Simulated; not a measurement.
# The crystal structure of Bi₂Rh

Bi₂Rh, monoclinic, space group P2₁/c (No. 14); a = 6.909 Å, b = 6.809 Å, c = 6.959 Å and β = 117.5°. This is the relaxed structure, by PBEsol.

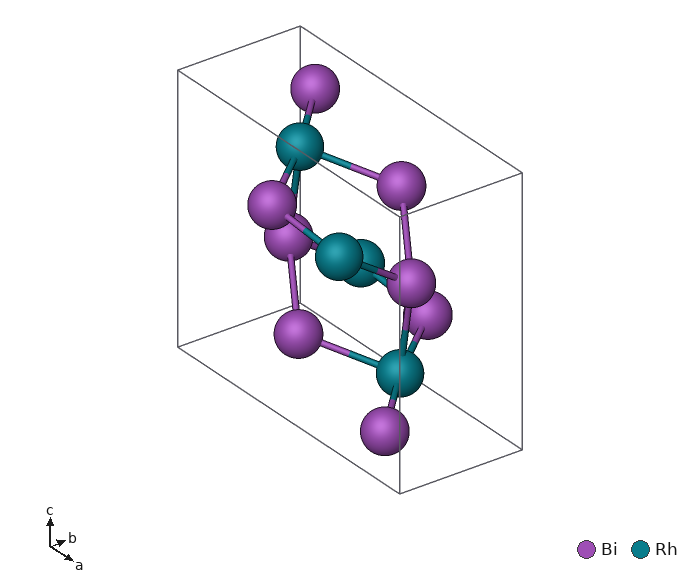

Thin lines mark the conventional cell.

Of the 8 Bi atoms in the cell, 4 have three Rh neighbours, 2.68–2.69 Å away. The other 4 have three Rh and one Bi neighbours, three at 2.74–2.77 Å and one at 3.07 Å. Around each Rh lie six Bi, at the corners of a distorted octahedron, 2.68–2.77 Å away.

The conventional cell holds 4 formula units in 290.3 Å³, which makes a density of 11.92 g/cm³.

The run (cell relaxation, PBEsol, Bi2Rh, 12 atoms, k-mesh 6×6×6, cutoff 420 eV) took 3.5 min on 8 threads of Arm Neoverse V1, shared host.
